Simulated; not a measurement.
# FeSbO₄: which moments are parallel?

FeSbO₄, orthorhombic, space group Cmmm (No. 65). Collinear spins, PBEsol+U. Arrows show the moments; their direction in space is only a way to draw them. Other atoms are drawn small. Thin lines mark a cell that repeats in the calculation.

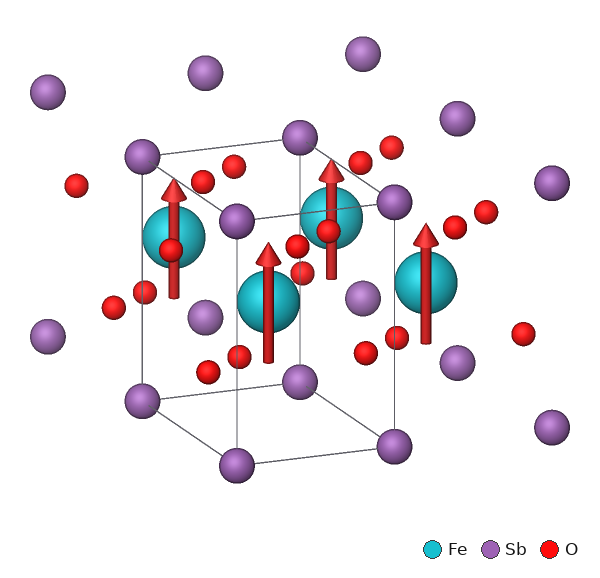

The Fe atoms carry 3.96 μB each, as the program attributes them to the atoms. Weaker moments, up to 0.19 μB on O, have no arrow. The cell that ran holds one such atom, so the moments of all Fe atoms are parallel by construction. Whether this order is the lowest in energy takes runs of other orders to tell.

The run (SCF, PBEsol+U, spin-polarised, FeSbO4, 6 atoms, k-mesh 6×6×8, cutoff 420 eV) took 9.2 s on 4 threads of Arm Neoverse V1, shared host.
